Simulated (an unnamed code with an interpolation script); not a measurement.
# What G₀W₀ does to the density of states of BaTiO₃

BaTiO₃, cubic, space group Pm3̄m (No. 221), with a = 4.006 Å. LDA levels and G₀W₀ quasiparticle levels, both computed with an electronic-structure code and interpolated to a dense mesh through Wannier functions; each level is drawn as a Gaussian (σ = 0.21 eV), and only the bands next to the gap are shown, the empty ones as far up as the interpolation can be trusted.

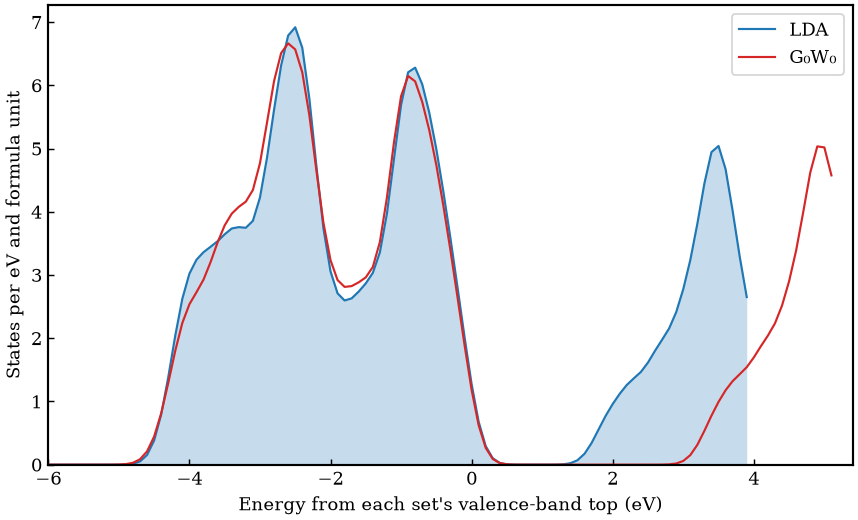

The quasiparticle correction widens the gap from 1.71 to 3.22 eV. The filled bands in the plot are 4.50 eV wide in LDA and 4.61 eV in G₀W₀. With larger bases and denser meshes the G₀W₀ gap would still shift a little. It also depends on the LDA levels that it starts from.

Measured cost of this study's runs, whether or not they are used above (LDA, BaTiO3, 5 atoms, k-mesh 4×4×4, cutoff 420 eV), all on 1 × NVIDIA H100 80GB HBM3 (shared by up to 6 runs) with 3 threads of AMD EPYC 7R13 (Zen 3), shared host:

| run | empty bands | screening cutoff | frequencies | wall time |
| --- | --- | --- | --- | --- |
| SCF and Wannier overlaps | – | – | – | 9.5 s |
| G0W0 | 268 | 150 eV | contour deformation | 11 s |
